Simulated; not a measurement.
# Single-point calculation, with input and output: Ti27PO26 (part 1 of 2)

- system: Ti27PO26 (defect cell, 54 atoms in the cell)
- method: DFT PBE, scalar-relativistic, plane waves, PAW, spin-polarised

The structure derives from a Materials Project entry.

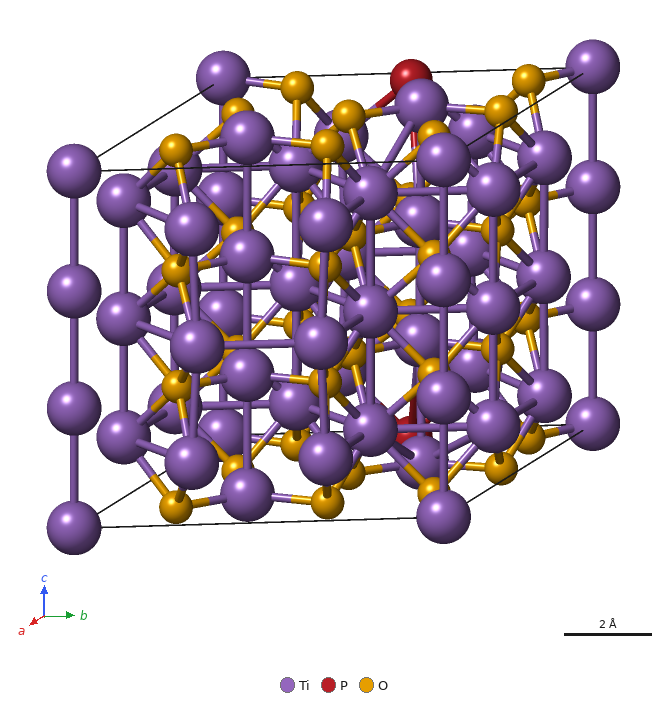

Fig. 1: The input geometry (ball-and-stick view of the cell of the calculation, seen slightly off an axis). An atom can appear more than once, as a periodic image.

Input file
```yaml
crystal:
  lattice:
    - [7.483632, 4.320677, 0.0]
    - [-7.483632, 4.320677, 0.0]
    - [0.0, 0.0, 8.61994]
  atoms:
    - { symbol: Ti, position: [-0.0059936118, 0.3157357785, 0.1728261762] }
    - { symbol: Ti, position: [-0.0002289623, 0.3327642371, 0.4999806018] }
    - { symbol: Ti, position: [-0.005968677, 0.315745622, 0.8271114725] }
    - { symbol: Ti, position: [0.3346138529, 0.0037800948, 0.166643776] }
    - { symbol: Ti, position: [0.3340212214, 0.0008999993, 0.499975213] }
    - { symbol: Ti, position: [0.3346110236, 0.0037725545, 0.8333111205] }
    - { symbol: Ti, position: [0.6656484882, 0.6664414273, 0.1686744473] }
    - { symbol: Ti, position: [0.6632904706, 0.6657761129, 0.4999772064] }
    - { symbol: Ti, position: [0.6656472681, 0.6664480048, 0.8312744818] }
    - { symbol: Ti, position: [-0.0059765574, 0.6781002489, 0.172839036] }
    - { symbol: Ti, position: [-0.0002381429, 0.6668140694, 0.4999791964] }
    - { symbol: Ti, position: [-0.0059823815, 0.678088183, 0.8271154053] }
    - { symbol: Ti, position: [0.3346120164, 0.3306470318, 0.1666409986] }
    - { symbol: Ti, position: [0.3340214253, 0.3329283765, 0.4999808799] }
    - { symbol: Ti, position: [0.3346072684, 0.3306441057, 0.8333073562] }
    - { symbol: Ti, position: [0.6656437382, -0.000990998, 0.1686749613] }
    - { symbol: Ti, position: [0.6632935832, -0.0026709515, 0.4999768764] }
    - { symbol: Ti, position: [0.665658523, -0.0009671861, 0.8312746963] }
    - { symbol: Ti, position: [-0.0053979112, -0.0027937637, -2.27079e-05] }
    - { symbol: Ti, position: [-0.002675602, -0.0014308263, 0.3356423718] }
    - { symbol: Ti, position: [-0.0026801102, -0.001439511, 0.664312191] }
    - { symbol: Ti, position: [0.3760058617, 0.6879157087, -1.93844e-05] }
    - { symbol: Ti, position: [0.3313292196, 0.6655669122, 0.3326765534] }
    - { symbol: Ti, position: [0.331338808, 0.6655781227, 0.6672834478] }
    - { symbol: Ti, position: [0.6765676512, 0.3381954428, -2.62713e-05] }
    - { symbol: Ti, position: [0.667263874, 0.3335348285, 0.3338853428] }
    - { symbol: Ti, position: [0.6672636799, 0.3335339253, 0.6660618936] }
    - { symbol: P, position: [0.0856352493, 0.5427312705, -1.98356e-05] }
    - { symbol: O, position: [0.0682562768, 0.534039096, 0.3366195067] }
    - { symbol: O, position: [0.068268684, 0.5340402601, 0.6633353341] }
    - { symbol: O, position: [0.4114796099, 0.205642756, -2.56447e-05] }
    - { symbol: O, position: [0.4056643526, 0.2027325124, 0.3338036651] }
    - { symbol: O, position: [0.4056602784, 0.2027361099, 0.6661456343] }
    - { symbol: O, position: [0.7315456278, 0.8656813601, -2.37187e-05] }
    - { symbol: O, position: [0.7342212811, 0.8670126366, 0.3347592648] }
    - { symbol: O, position: [0.7342235597, 0.8670183692, 0.6651950553] }
    - { symbol: O, position: [0.1319123676, 0.8789405953, -1.91931e-05] }
    - { symbol: O, position: [0.1327742935, 0.872348183, 0.3360287958] }
    - { symbol: O, position: [0.1327763748, 0.8723457942, 0.66392612] }
    - { symbol: O, position: [0.4708853306, 0.5290119966, -2.75272e-05] }
    - { symbol: O, position: [0.4622480959, 0.533601324, 0.3338479255] }
    - { symbol: O, position: [0.4622508413, 0.5336088545, 0.6661075596] }
    - { symbol: O, position: [0.7961761107, 0.1930198746, -2.35178e-05] }
    - { symbol: O, position: [0.7949128174, 0.1986201994, 0.3373382501] }
    - { symbol: O, position: [0.7949072242, 0.1986228003, 0.6626114241] }
    - { symbol: O, position: [0.1319006462, 0.2527744457, -2.62486e-05] }
    - { symbol: O, position: [0.1327780086, 0.2602456603, 0.3360232902] }
    - { symbol: O, position: [0.1327736999, 0.2602303689, 0.6639303823] }
    - { symbol: O, position: [0.4708980139, 0.9416923039, -2.32022e-05] }
    - { symbol: O, position: [0.462257346, 0.9284550734, 0.3338462896] }
    - { symbol: O, position: [0.4622545239, 0.9284587212, 0.6661077331] }
    - { symbol: O, position: [0.7961771871, 0.6029753497, -3.19156e-05] }
    - { symbol: O, position: [0.794898221, 0.5960927774, 0.3373372329] }
    - { symbol: O, position: [0.7948973536, 0.5960900802, 0.6626166037] }
magnetization:
  spin_polarized: true
basis:
  ecutwfc: 420
  fft_grid_basis: typed
kpoints:
  mp_grid: { grid: [3, 3, 2] }
hamiltonian:
  xc: pbe
  pseudopotentials: { kind: paw }
scf:
  occupations: { method: gaussian, width: 0.05 }
  n_extra_bands: 20
output:
  forces: true
  stress: false
  eigenvalues: true
  bader: false
  write_density: false
  volumetric_format: npy
  populations: true
  band_densities:
    - { e_range: [-0.25, 0.25] }
    - { e_range: [-1.2, 0.0] }
    - { e_range: [0.0, 1.2] }
    - { e_range: [-4.0, -3.43] }
  dos:
    e_range: [-30, 8]
    de: 0.02
    method: { smearing: { sigma: 0.03, scheme: gaussian } }
    projected: { site_lists: { O: [O], P: [P], Ti: [Ti] } }
checkpoint:
  read: start.run
  write: ck
  compress: false
  write_wavefunctions: false
  write_every: 100000
```

Launch command:
```bash
dft run input.yaml --threads 8 --pin off --max-ram 16384MiB --backend cpu --events-out ev --progress --plain --runs-dir out
```

Output
```
Warning: at least one further symmetry operation maps every atom of the structure, as the run holds it, onto an atom to within 2.13e-5 (fractional), and is not used: no operation is sought that the atoms, as the run holds them, miss by more than 2.00e-5, twice crystal.symmetry.tolerance (1.0e-5). The run uses 1 unitary operations. The run imposes no operation that its atoms and lattice do not hold. Figures that only the operations left out would make equal are not made equal, and some can differ by far more than the structure misses those operations by: interpolated phonon frequencies and what the tetrahedron methods give by atom among them (crystal.symmetry.tolerance lists what is known). If the more symmetric structure is meant (of a frozen-density pass: in the run whose state it reads), write the positions to more decimals or symmetrise them. If the atoms are displaced on purpose, the operation is rightly left out
Warning: checkpoint.read: spin seed differs: saved ec5c5e649ed8…, current fabeab18c3a5…; the loaded state replaces the seed-built initial guess (but the starting_ns of a DFT+U solve that opens without the state's occupation matrices), so the run may converge into the producing seed's basin, or, where the symmetry group that follows from this deck's starting moments and starting_ns does not hold the saved magnetisation, lose that magnetisation at its first build. Where atoms have moved since the state was saved, this difference can also decide whether moments are moved with them. A self-consistent run of this deck without the state starts from its starting moments and, under a DFT+U term, its starting_ns
scf.n_extra_bands = 20 over 243 filled bands (N_el = 485.0): the run solves 263 bands
Engine: dft, aarch64-unknown-linux-gnu
Pseudopotentials: kind: paw
Pseudopotential: Ti, paw, valence charge 12, recommended cutoff 420 eV (normal), Ti.paw
Pseudopotential: P, paw, valence charge 5, recommended cutoff 420 eV (normal), P.paw
Pseudopotential: O, paw, valence charge 6, recommended cutoff 420 eV (normal), O.paw
Functional definition: PBE
  parameter kappa = 0.804
  parameter beta = 0.06672455060314922
  exchange = pbe_x(kappa = kappa, mu = beta*pi^2/3)
  correlation = pbe_c(beta = beta)
Crystal: 54 atoms, lattice volume = 557.440 Å³
Basis set: ecut = 420 eV, 10907 PW (Γ), exchange–correlation on 120×120×120 points (8 copies of the dense FFT grid, shifted against one another)
Bands: 263, of which v1, the nominal top of the filled ones, is band 243 counted from 1 (242 counted from 0)
Symmetry: 1 space group operations
Space group: P1 (ITA 1), of the structure as read, at distance tolerance 8.2e-5 Å
k-points: 10 of 18 (time reversal used)
Non-local potential: Ti, projectors of the file, l = 0: 3, l = 1: 2, l = 2: 3, l = 3: 1
Non-local potential: P, projectors of the file, l = 0: 2, l = 1: 2, l = 2: 2
Non-local potential: O, projectors of the file, l = 0: 2, l = 1: 2, l = 2: 1
PAW form: soft (Blöchl's): semilocal exchange-correlation on the pseudo side does not see the compensation charge
PAW one-centre angular grid: Ti, 590 points (default); XC on 64 Gauss nodes
PAW one-centre angular grid: P, 110 points (default); XC on 64 Gauss nodes
PAW one-centre angular grid: O, 110 points (default); XC on 64 Gauss nodes
Initial density: read from a saved state, or passed on in memory by an earlier SCF of this step, an earlier step, the calling program or the single point that the run made first
Stability of the state it starts from, as read at its close in the collinear treatment: not read negative (Ritz values of 1 − χ₀K, real part plus size of imaginary part, from 1.3 to 1.3, by its mixing steps under no symmetry); its run was given moments
Initial wavefunctions: pseudopotential atomic-orbital guess
Functional: x = pbe(κ = 0.804, μ = 0.2195149727645171), c = pbe(β = 0.06672455060314922)
iter 1 solved again at ethr=1.46e-7 eV; its pass at ethr=3.10e-3 eV (dr2=7.10e-4 eV) is discarded
SCF iter   1: F=—  HF=-83068.225989 eV  |F-HF|=—  |Δ(HF+E_count)|=         —  Δρ=1.46e-6 (↑1.46e-6 ↓1.46e-6)  dr2=9.94e-8  dr2_m=2.80e-13  M=0.000 μB ∫|m|=0.000 μB  β_m=0.30  ethr=1.46e-7  ⟨swp⟩=4.9  Hψ=35860  notcnv=0
eigensolver tolerance schedule: the retry pair's looser diagonalisation over-reported the residual by 7144.78 of it (diagonalisation noise at 0.51 of the residual, at the tolerance the schedule requests for it); recorded, not acted on — ethr = c·dr2/N_el stays at c = 1.0e-1
preconditioner: auto → Kerker (q_TF=auto, 2.666 Å⁻¹)  [metal: Δε(μ)=0.033 eV  Ē_g=9.279 eV  σ=0.050 eV  W_gap=0.35  n_scr=198 (ndim 8)  ℏωp=25.8 eV  f_vac=0.000  D(μ)=5.22/eV (n_scr^D=20)]
spin=Collinear: Kerker preconditioning applied to the charge; magnetization (m = ρ↑ − ρ↓) channel mixes plain (no charge-response kernel on spin).
SCF iter   2: F=—  HF=-83068.226347 eV  |F-HF|=—  |Δ(HF+E_count)|=   3.58e-4  Δρ=1.02e-6 (↑1.01e-6 ↓1.02e-6)  dr2=3.90e-8  dr2_m=1.54e-13  M=0.000 μB ∫|m|=0.000 μB  β_m=0.26  ethr=2.05e-11  ⟨swp⟩=9.8  Hψ=19808  notcnv=0
SCF iter   3: F=-83068.226347 eV  HF=-83068.226347 eV  |F-HF|=7.49e-9  |Δ(HF+E_count)|=   2.98e-9  Δρ=4.96e-7 (↑4.94e-7 ↓4.96e-7)  dr2=1.06e-8  dr2_m=1.28e-13  M=0.000 μB ∫|m|=0.000 μB  ethr=8.04e-12  ⟨swp⟩=1.4  Hψ=11082  notcnv=0
SCF 1 converged in 3 iterations: F = -83068.226347 eV  dr2 = 1.06e-8
  greatest PAW one-centre occupation: 0.999 electrons in one spin orbital (limit 2), on the Ti atom at site 18 (counted from 0), in its partial waves of l = 0
NSCF: frozen V_eff on 10 k-points
SCF converged after 3 iterations
Magnetization: 0.0000 μB (242.5000 up, 242.5000 down)
Absolute magnetization: 0.0000 μB (∫|ρ↑−ρ↓|, with the PAW one-centre terms)
Spin contamination: 0.0000 ħ² per cell (⟨S²⟩ above its minimum at these occupations)
Per-site moments (μB) at R_I (Å): [(9.10098919873239e-8, 0.8475755008273347), (-1.9869548927497563e-8, 0.8582351746754734), (8.944713197061965e-8, 0.8475105513127722), (6.260143611128356e-8, 0.8606669316705531), (-9.046605374854389e-8, 0.8577235646861072), (4.081230493593293e-8, 0.8607080704765723), (-4.462913680926242e-9, 0.8560194947177565), (-5.760083914846071e-8, 0.8559993035416418), (-7.900947462023535e-9, 0.8560032073995296), (8.929865763264233e-8, 0.8475187958424961), (-3.755525388294802e-8, 0.8582322427933492), (9.434091472550884e-8, 0.8475406910654665), (5.143567288109217e-8, 0.8607078129062092), (-9.600438434633189e-8, 0.8577317690846592), (5.189559676982517e-8, 0.8606910965476169), (-2.215816456451739e-8, 0.8560324409564298), (-7.511567462525197e-8, 0.8559943433512298), (-1.1598215340965284e-8, 0.8559878213077131), (-4.7141192847617155e-8, 0.7896672369702707), (-2.5911329811177005e-9, 0.8079461730016645), (1.4369720012272437e-9, 0.8079433674187394), (-2.3483004265312514e-8, 0.7916664853598042), (2.684578636344954e-8, 0.8115367013165903), (1.8613762483536273e-8, 0.8115248637007995), (-2.8007504804526957e-8, 0.8183263140637641), (1.3634434205875582e-8, 0.8075573110056581), (1.2953215992615439e-8, 0.8075692916052011), (-1.3989091986498725e-8, 0.8963735656424177), (-1.4640633474429423e-8, 0.8122267195368756), (-1.4133293421594884e-8, 0.8122183356154156), (-5.715454809229842e-9, 0.8183263140637641), (3.410874673342106e-9, 0.8075573110056581), (5.083029315256024e-9, 0.8075692916052011), (3.980110703600702e-9, 0.8120548287892292), (7.765847355814832e-9, 0.8122049255730875), (7.337502189152698e-9, 0.8121839716456883), (-1.3759967079394646e-8, 0.7896922144988802), (-2.326388722858827e-9, 0.8079461730016645), (-3.160267280402083e-9, 0.807947544885562), (-5.138056609943266e-9, 0.7916948046367455), (2.274753060485356e-9, 0.8115367013165903), (3.700150872251045e-9, 0.8115270632010328), (-1.0996492074572998e-8, 0.8186569862355652), (-3.941690843540146e-9, 0.810729683230362), (-3.521356712241004e-9, 0.8107021284541909), (-1.380299662315797e-8, 0.7896672369702707), (-4.025293001055548e-9, 0.8079634983744752), (-4.76142890294918e-9, 0.8079433674187394), (-7.383320665252244e-9, 0.7916664853598042), (8.199446598954564e-10, 0.8115480298537763), (2.5440539004841266e-9, 0.8115248637007995), (-1.1004062764506627e-8, 0.8186436695826922), (-4.728259236207855e-9, 0.8107129516292145), (-5.4618121130329345e-9, 0.810707047153152)]
Free energy (F): -83068.226347 eV
Harris-Foulkes:  -83068.226347 eV  (|F-HF|=7.49e-9)
Internal energy: -83068.219827 eV  (E = F + TS)
E sigma→0 (E₀):  -83068.223087 eV
Entropy (-TS):   -0.006520 eV (-0.121 meV/atom)
Fermi energy:    15.985055 eV
--- Per-component energies (eV) ---
  E_band       = -3181.557726
  E_kinetic    = 12107.047598
  E_local      = -27108.811599  (includes V_loc(G=0)·N_el)
  E_nonlocal   = 1485.279789
  E_hartree    = 10877.761995
  E_xc         = -4659.426974
  E_vxc        = -5869.105193  (∫ρ·V_xc dr)
  E_paw        = -32969.910077  (= ΣΔE_a)
  E_vpaw       = -5551.560925  (= ΣTr[D̂ρ^β])
  E_aug_tail   = 0.066903  (compensation charges beyond the density's cutoff)
  E_ewald      = -42800.227462
  E_smearing   = -0.006520  (= −TS)
  E_closure    = -0.000000  (closes the sum)
  Σ components = -83068.226347   (vs F -83068.226347, Δ=0.00e0)
--- Forces (eV/Å), atoms counted from 1 ---
  atom   1  Ti     0.00393621    -0.00049141     0.00222540
  atom   2  Ti     0.00091835    -0.00247557    -0.00117071
  atom   3  Ti     0.00158856    -0.00186149     0.00076910
  atom   4  Ti    -0.00055303     0.00121356     0.00082808
  atom   5  Ti    -0.00039542     0.00146042     0.00015508
  atom   6  Ti    -0.00122838     0.00166301    -0.00103620
  atom   7  Ti    -0.00080251    -0.00083040     0.00051342
  atom   8  Ti     0.00068900     0.00020371    -0.00014323
  atom   9  Ti    -0.00045516    -0.00092062    -0.00023705
  atom  10  Ti    -0.00264671     0.00073551     0.00046646
  atom  11  Ti    -0.00242935    -0.00028181    -0.00037442
  atom  12  Ti    -0.00281554     0.00198280    -0.00080025
  atom  13  Ti     0.00155207    -0.00031686     0.00089067
  atom  14  Ti     0.00123662     0.00023444    -0.00105713
  atom  15  Ti     0.00204933     0.00012930    -0.00034325
  atom  16  Ti    -0.00034627     0.00010530     0.00101621
  atom  17  Ti     0.00030873     0.00063672    -0.00037222
  atom  18  Ti     0.00024208    -0.00195180    -0.00027508
  atom  19  Ti     0.00203049     0.00245923    -0.00001992
  atom  20  Ti    -0.00126768    -0.00137408     0.00169257
  atom  21  Ti    -0.00081592    -0.00105484    -0.00175336
  atom  22  Ti     0.00180281     0.00063794    -0.00037576
  atom  23  Ti     0.00151511     0.00351101     0.00143655
  atom  24  Ti     0.00172378     0.00271875    -0.00197194
  atom  25  Ti    -0.00221436    -0.00504185     0.00005406
  atom  26  Ti    -0.00041060    -0.00095534    -0.00081749
  atom  27  Ti    -0.00130792    -0.00127913     0.00108552
  atom  28  P     -0.00264051    -0.00656234    -0.00057113
  atom  29  O      0.00066534     0.00033652     0.00241641
  atom  30  O     -0.00004653    -0.00006186    -0.00226456
  atom  31  O     -0.00082538    -0.00042813     0.00001496
  atom  32  O     -0.00025254     0.00077773     0.00032948
  atom  33  O      0.00078697     0.00064676     0.00015007
  atom  34  O      0.00028098     0.00015064    -0.00018099
  atom  35  O      0.00042866     0.00117482     0.00253773
  atom  36  O      0.00025946     0.00069661    -0.00271473
  atom  37  O     -0.00052665     0.00124789    -0.00031462
  atom  38  O      0.00097035    -0.00037992    -0.00054509
  atom  39  O      0.00092863    -0.00062292     0.00062180
  atom  40  O      0.00338017     0.00171713     0.00026564
  atom  41  O     -0.00077779    -0.00000777    -0.00072645
  atom  42  O     -0.00048929    -0.00041292     0.00075429
  atom  43  O     -0.00037076     0.00196124    -0.00031454
  atom  44  O     -0.00259745    -0.00104111     0.00067224
  atom  45  O     -0.00152544    -0.00025506    -0.00049992
  atom  46  O      0.00106701     0.00147678     0.00001269
  atom  47  O     -0.00081245    -0.00010733    -0.00057869
  atom  48  O     -0.00121163     0.00097563     0.00001004
  atom  49  O     -0.00121583     0.00365520    -0.00008570
  atom  50  O     -0.00029802    -0.00126549    -0.00053409
  atom  51  O     -0.00009526    -0.00043040     0.00060811
  atom  52  O      0.00163130     0.00065573     0.00060519
```

The run behind this (54 atoms in its input, 3 SCF iterations) took 17 min on 8 threads of Arm Neoverse V1, with a peak memory of 8.5 GiB. The host was shared, and the program was a development build.
